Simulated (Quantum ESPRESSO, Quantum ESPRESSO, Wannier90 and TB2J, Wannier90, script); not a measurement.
## CoCl2: a test of exchange couplings that could not be completed

Aim: exchange couplings of CoCl2 from a Wannier model, and a test of them on the energies of other orders.

Calculated with Quantum ESPRESSO, Wannier90 and TB2J; PBE, plane waves, collinear spins.

## Step 1: The structure

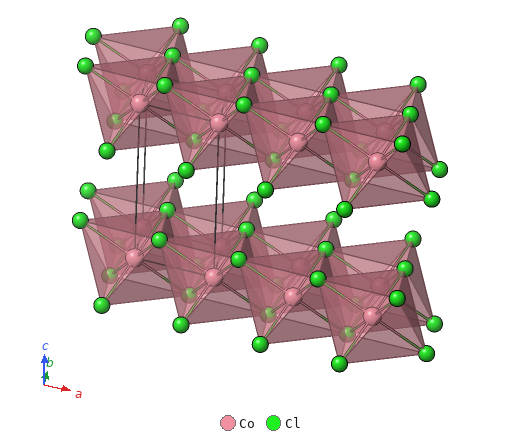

The cell as given, slightly off an axis (cobalt pink, chlorine green). 3×1×1 cells are drawn. Some periodic images of atoms are drawn too.

Structure file:

```cif
data_structure
_symmetry_space_group_name_H-M 'P 1'
_symmetry_Int_Tables_number 1
_cell_length_a 3.5400
_cell_length_b 3.5400
_cell_length_c 5.9725
_cell_angle_alpha 90.000
_cell_angle_beta 90.000
_cell_angle_gamma 120.000
_cell_volume 64.82
loop_
_atom_site_label
_atom_site_type_symbol
_atom_site_fract_x
_atom_site_fract_y
_atom_site_fract_z
_atom_site_occupancy
Co1 Co 0.00000 0.00000 0.00000 1
Cl2 Cl 0.66667 0.33333 0.77826 1
Cl3 Cl 0.33333 0.66667 0.22174 1
```

The cell is taken from the Materials Project. The cell comes from a database of computed structures and need not be a phase that has been made.

## Step 2: The magnetic state

Isotropic couplings come from the two spin channels of a collinear state, so this run has no spin–orbit coupling. It also sets the energy scale for the windows.

Starting order: parallel moments.

scf.in

```
&control
  calculation = 'scf', prefix = 'w', outdir = './tmp', pseudo_dir = './pseudo'
/
&system
  ibrav = 0, nat = 3, ntyp = 2
  ecutwfc = 72
  occupations = 'smearing', smearing = 'fd', degauss = 0.003675
  nbnd = 21
  nspin = 2
  starting_magnetization(1) = 0.265
/
&electrons
  conv_thr = 1e-09, mixing_beta = 0.4, mixing_mode = 'plain', electron_maxstep = 100
/
CELL_PARAMETERS angstrom
 3.54001195 0.00000000 0.00000000
 -1.77000598 3.06574028 0.00000000
 0.00000000 0.00000000 5.97250627
ATOMIC_SPECIES
 Co 1.0 Co.upf
 Cl 1.0 Cl.upf
ATOMIC_POSITIONS crystal
 Co 0.00000000 0.00000000 0.00000000
 Cl 0.66666667 0.33333333 0.77825512
 Cl 0.33333333 0.66666667 0.22174488
K_POINTS automatic
 6 6 3 0 0 0
```

Command:

```bash
OMP_NUM_THREADS=1 mpirun -n 4 pw.x -nk 4 -in scf.in > scf.out
```

Log:

```text
[excerpt: banner, timings and solver notes left out]
Program PWSCF v.7.5 starts
     bravais-lattice index     =            0
     lattice parameter (alat)  =       6.6897  a.u.
     unit-cell volume          =     437.4146 (a.u.)^3
     number of atoms/cell      =            3
     number of atomic types    =            2
     number of electrons       =        31.00
     number of Kohn-Sham states=           21
     kinetic-energy cutoff     =      72.0000  Ry
     charge density cutoff     =     288.0000  Ry
     scf convergence threshold =      1.0E-09
     mixing beta               =       0.4000
     number of iterations used =            8  plain     mixing
     Exchange-correlation= PBE
                           (   1   4   3   4   0   0   0)
     celldm(1)=   6.689653  celldm(2)=   0.000000  celldm(3)=   0.000000
     celldm(4)=   0.000000  celldm(5)=   0.000000  celldm(6)=   0.000000
     crystal axes: (cart. coord. in units of alat)
               a(1) = (   1.000000   0.000000   0.000000 )
               a(2) = (  -0.500000   0.866025   0.000000 )
               a(3) = (   0.000000   0.000000   1.687143 )
     reciprocal axes: (cart. coord. in units 2 pi/alat)
               b(1) = (  1.000000  0.577350 -0.000000 )
               b(2) = (  0.000000  1.154701  0.000000 )
               b(3) = (  0.000000 -0.000000  0.592718 )
     PseudoPot. # 1 for Co read from file:
     ./pseudo/Co.upf
     Pseudo is Norm-conserving + core correction, Zval = 17.0
     Generated using ONCVPSP code by D. R. Hamann
     PseudoPot. # 2 for Cl read from file:
     ./pseudo/Cl.upf
     Pseudo is Norm-conserving + core correction, Zval =  7.0
     Generated using ONCVPSP code by D. R. Hamann
     atomic species   valence    mass     pseudopotential
     Co               17.00     1.00000     Co( 1.00)
     Cl                7.00     1.00000     Cl( 1.00)
     Starting magnetic structure
     atomic species   magnetization
     Co              0.265
     Cl              0.000
     12 Sym. Ops., with inversion, found
   Cartesian axes
     site n.     atom                  positions (alat units)
         1        Co     tau(   1) = (   0.0000000   0.0000000   0.0000000  )
         2        Cl     tau(   2) = (   0.5000000   0.2886751   1.3130277  )
         3        Cl     tau(   3) = (  -0.0000000   0.5773503   0.3741153  )
[... cut ...]
          k = 0.3333 0.5774 0.0000 (  4539 PWs)   bands (ev):
   -88.7896 -52.1183 -51.8543 -51.8543  -9.5423  -9.5423   0.1512   0.7126
     0.7126   1.7315   2.1123   2.1123   5.1036   5.1036   5.3807   6.5533
     6.5533  11.2354  14.0042  14.1874  14.1874
          k = 0.3333 0.5774 0.1976 (  4551 PWs)   bands (ev):
   -88.7898 -52.1195 -51.8546 -51.8546  -9.5410  -9.5410   0.2375   0.5695
     0.5695   1.5855   2.3006   2.3006   5.0781   5.0781   5.3882   6.6711
     6.6711  11.6567  13.2106  13.2106  14.0316
          k = 0.0000 0.1925-0.1976 (  4492 PWs)   bands (ev):
   -88.7892 -52.1185 -51.8503 -51.8483 -10.3604  -9.6597   0.5229   1.3284
     1.9441   2.3351   2.8762   3.0019   4.6217   4.7975   5.6487   6.6204
     6.8456  11.0707  11.8508  13.0690  14.4427
          k = 0.0000 0.3849-0.1976 (  4497 PWs)   bands (ev):
   -88.7892 -52.1179 -51.8529 -51.8490  -9.9575  -9.5477   0.1869   0.5522
     1.9025   1.9624   2.3450   2.6663   4.6166   5.0446   5.6152   6.7349
     6.7619  10.9341  11.7195  13.6840  14.4678
          k =-0.1667 0.4811-0.1976 (  4524 PWs)   bands (ev):
   -88.7895 -52.1185 -51.8546 -51.8514  -9.7129  -9.5134  -0.0654   0.4856
     1.4310   1.8563   2.1399   2.4640   4.8705   5.0766   5.4954   6.5718
     6.8464  11.1766  12.2784  13.9744  14.1297
     the Fermi energy is     5.2824 ev
!    total energy              =    -371.77066237 Ry
     estimated scf accuracy    <          3.0E-10 Ry
     smearing contrib. (-TS)   =      -0.00043074 Ry
     internal energy E=F+TS    =    -371.77023163 Ry
     The total energy is F=E-TS. E is the sum of the following terms:
     one-electron contribution =    -300.93027072 Ry
     hartree contribution      =     161.12221551 Ry
     xc contribution           =     -74.01779339 Ry
     ewald contribution        =    -157.94438303 Ry
     total magnetization       =     3.00 Bohr mag/cell
     absolute magnetization    =     3.03 Bohr mag/cell
     convergence has been achieved in  17 iterations
     XML data file, charge density, pseudopotentials, collected wavefunctions
     Called by init_run:
     Called by electrons:
     Called by c_bands:
     Called by *egterg:
     Called by h_psi:
                                        0.00s GPU  (     599 calls)
     General routines
     Parallel routines
=------------------------------------------------------------------------------=
   JOB DONE.
=------------------------------------------------------------------------------=
=------------------------------------------------------------------------------=
   JOB DONE.
=------------------------------------------------------------------------------=
```

Run time: 24 s. Hardware: 4 MPI ranks of Arm Neoverse V1, shared host.

Numbers from this step:

```
Fermi energy           : 5.282 eV
magnetization          : 3 μB
absolute magnetization : 3.03 μB
```

Spin moment in the sphere by atom:

```csv
atom,spin moment in the sphere (μB)
Co1,2.51
Cl2,0.18
Cl3,0.18
```

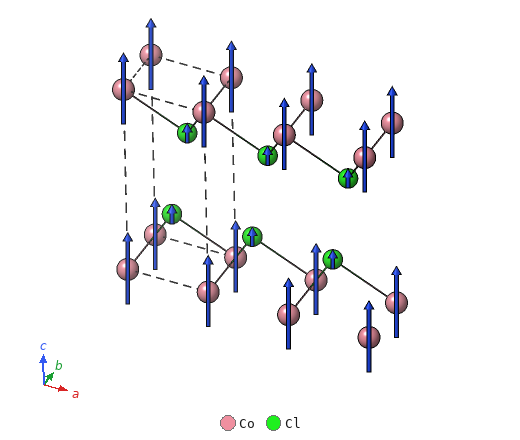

Spin moment in the sphere as arrows, the longest 2.51 μB. Up and down stand for the sign. Arrows give size and sign along the axis of quantisation, drawn up and down the page. Each arrow also spans its atom, so small moments look longer than they are. Bonds to atoms that aren't drawn are left out. 3×1×1 cells are drawn. Some periodic images of atoms are drawn too.

The run ends ferromagnetic, in the typed pattern.

## Step 3: States on the Wannier mesh

This interface needs every point of a uniform mesh, without symmetry, and many empty states for the outer window.

nscf.in

```
&control
  calculation = 'nscf', prefix = 'w', outdir = './tmp', pseudo_dir = './pseudo', verbosity = 'low'
/
&system
  ibrav = 0, nat = 3, ntyp = 2
  ecutwfc = 72
  occupations = 'smearing', smearing = 'fd', degauss = 0.003675
  nbnd = 27
  nspin = 2
  starting_magnetization(1) = 0.265
  nosym = .true., noinv = .true.
/
&electrons
  conv_thr = 1e-09, mixing_beta = 0.4, mixing_mode = 'plain', electron_maxstep = 100, diago_full_acc = .true.
/
CELL_PARAMETERS angstrom
 3.54001195 0.00000000 0.00000000
 -1.77000598 3.06574028 0.00000000
 0.00000000 0.00000000 5.97250627
ATOMIC_SPECIES
 Co 1.0 Co.upf
 Cl 1.0 Cl.upf
ATOMIC_POSITIONS crystal
 Co 0.00000000 0.00000000 0.00000000
 Cl 0.66666667 0.33333333 0.77825512
 Cl 0.33333333 0.66666667 0.22174488
K_POINTS crystal
48
 0.0000000000 0.0000000000 0.0000000000 0.02083333
 0.0000000000 0.0000000000 0.3333333333 0.02083333
 0.0000000000 0.0000000000 0.6666666667 0.02083333
 ... (the rest of the uniform mesh)
```

Command:

```bash
OMP_NUM_THREADS=1 mpirun -n 4 pw.x -nk 4 -in nscf.in > nscf.out
```

Log:

```text
[excerpt: banner, timings and solver notes left out]
[banner, memory and clock lines left out]
     bravais-lattice index     =            0
     lattice parameter (alat)  =       6.6897  a.u.
     unit-cell volume          =     437.4146 (a.u.)^3
     number of atoms/cell      =            3
     number of atomic types    =            2
     number of electrons       =        31.00
     number of Kohn-Sham states=           27
     kinetic-energy cutoff     =      72.0000  Ry
     charge density cutoff     =     288.0000  Ry
[...]
17.0050  18.5796  20.5542
          k = 0.7500 1.2990 0.3951 (  4527 PWs)   bands (ev):
   -88.7895 -52.1188 -51.8539 -51.8523  -9.7253  -9.5017   0.0984   0.5277
     1.1688   1.8216   2.0594   2.5610   4.9810   5.0372   5.4813   6.5247
     6.7965  11.5135  12.6017  13.5527  14.4062  14.9992  15.1912  15.7970
    17.0050  18.5796  20.5542
     the Fermi energy is     5.2843 ev
     (compare with:     5.2824 eV, computed in scf)
     XML data file, pseudopotentials, collected wavefunctions
                                        0.00s GPU  (    1380 calls)
                                        0.00s GPU  (    1380 calls)
```

The job ended after 50 s (4 MPI ranks; 3.3 min of CPU time).

## Step 4: The interface to Wannier90, spin up

Overlaps and projections are written for Wannier90; the same call with spin_component = 'down' serves the other channel.

pw2wan.in

```
&inputpp
  outdir = './tmp', prefix = 'w', seedname = 'w_up'
  write_mmn = .true., write_amn = .true., spin_component = 'up'
/
```

Command:

```bash
OMP_NUM_THREADS=1 mpirun -n 4 pw2wannier90.x -in pw2wan.in > pw2wannier90_up.out
```

Log:

```text
[excerpt: banner, timings and solver notes left out]
[banner, memory and clock lines left out]
     Reading nscf_save data
     ./tmp/w.save/
     IMPORTANT: XC functional enforced from input :
     Exchange-correlation= PBE
                           (   1   4   3   4   0   0   0)
     Any further DFT definition will be discarded
     Please, verify this is what you really want
     Reading collected, re-writing distributed wavefunctions
      Spin CASE ( up )
  Wannier mode is: standalone
  -----------------
  *** Reading nnkp
  -----------------
[...]
[... cut ...]
   -0.000005    0.577353    0.374107  1  2  1    1.000000
   -0.000005    0.577353    0.374107  1  3  1    1.000000
  Reading data about k-point neighbours
  All neighbours are found
  Opening pp-files
  *** Compute  A projections
  Number of local k points =       96
  AMN calculated
  ---------------
  *** Compute  M
  ---------------
  Number of local k points =       96
  MMN calculated
  *** Orbital terms are not computed
  *** SHC terms are not computed
  ----------------
  *** Write bands
  ----------------
  *** Plot info is not printed
  *** Parity info is not printed
  ------------
  *** Stop pp
  ------------
     Internal routines:
     Internal routines:
```

The job ended after 11 s (4 MPI ranks; 43 s of CPU time).

## Step 5: Wannier90, spin up

Wannier90 first disentangles the subspace, then fixes the gauge.

w_up.win

```
num_wann = 14
num_bands = 23
exclude_bands = 1-4
dis_win_max = 18.19
dis_froz_max = 7.28
dis_num_iter = 200
dis_conv_tol = 1e-7
dis_mix_ratio = 0.8
num_iter = 100
conv_tol = 1e-6
conv_window = 4
num_print_cycles = 50
guiding_centres = true
write_hr = true
write_xyz = true
begin projections
f=0.000000,0.000000,0.000000:s;d
f=0.666667,0.333333,0.778255:s;p
f=0.333333,0.666667,0.221745:s;p
end projections
begin unit_cell_cart
ang
 3.54001195 0.00000000 0.00000000
 -1.77000598 3.06574028 0.00000000
 0.00000000 0.00000000 5.97250627
end unit_cell_cart
begin atoms_frac
Co 0.00000000 0.00000000 0.00000000
Cl 0.66666667 0.33333333 0.77825512
Cl 0.33333333 0.66666667 0.22174488
end atoms_frac
mp_grid = 4 4 3
begin kpoints
 0.0000000000 0.0000000000 0.0000000000
 0.0000000000 0.0000000000 0.3333333333
 0.0000000000 0.0000000000 0.6666666667
 ... (the rest of the uniform mesh)
end kpoints
```

Command:

```bash
OMP_NUM_THREADS=1 mpirun -n 4 wannier90.x w_up > wannier90_up.out
```

Log:

```text
[excerpt: banners, tables of k-points and intermediate centres left out]
                                    SYSTEM
                                    ------
                              Lattice Vectors (Ang)
                    a_1     3.540012   0.000000   0.000000
                    a_2    -1.770006   3.065740   0.000000
                    a_3     0.000000   0.000000   5.972506
                   Unit Cell Volume:      64.81816  (Ang^3)
                        Reciprocal-Space Vectors (Ang^-1)
                    b_1     1.774905   1.024742  -0.000000
[...]
 All done: wannier90 exiting
```

Read from the output:

| Item | Value |
| --- | --- |
| gauge-invariant spread | 10.34 Å² |
| diagonal spread | 0.003139 Å² |
| off-diagonal spread | 1.840 Å² |
| total spread | 12.19 Å² |

Interpolated by postw90 (geninterp) along a path through the zone, the model misses the run's bands near the Fermi energy by 7.3 meV r.m.s. (25 meV at most).

## Step 6: Subspace and localisation, spin down

w_dn.win is the same file as w_up.win; the overlaps are those of the other spin channel.

Command:

```bash
OMP_NUM_THREADS=1 mpirun -n 4 wannier90.x w_dn > wannier90_dn.out
```

Log:

```text
[excerpt: banners, tables of k-points and intermediate centres left out]
                                    SYSTEM
                                    ------
                              Lattice Vectors (Ang)
                    a_1     3.540012   0.000000   0.000000
                    a_2    -1.770006   3.065740   0.000000
                    a_3     0.000000   0.000000   5.972506
                   Unit Cell Volume:      64.81816  (Ang^3)
                        Reciprocal-Space Vectors (Ang^-1)
                    b_1     1.774905   1.024742  -0.000000
[...]
 All done: wannier90 exiting
```

Numbers from this step:

| Property | Result |
| --- | --- |
| gauge-invariant spread | 10.91 Å² |
| diagonal spread | 0.003520 Å² |
| off-diagonal spread | 1.964 Å² |
| total spread | 12.88 Å² |

Interpolated by postw90 (geninterp) along a path through the zone, the model misses the run's bands near the Fermi energy by 6.1 meV r.m.s. (32 meV at most).

(Continued in part 2 of 2.)

[Logs and program files are shortened in this print: banners, set-up blocks, solver, clock and traceback lines can be left out without a mark of their own.]

[Logs are printed without paths, hosts, clocks, repeated set-up lines and the standing remarks that a program may print on its own settings, such as how far it seeks lower states.]

[Hosts, paths, dates, database ids (printed as entryN), source tags and the programs' standing remarks are cut or masked in the printed files.]

[Where a cell is said to come from a database of computed structures, the database is the Materials Project.]

[Lattice constants of own cells that a recipe calls measured were typed without a cited source.]
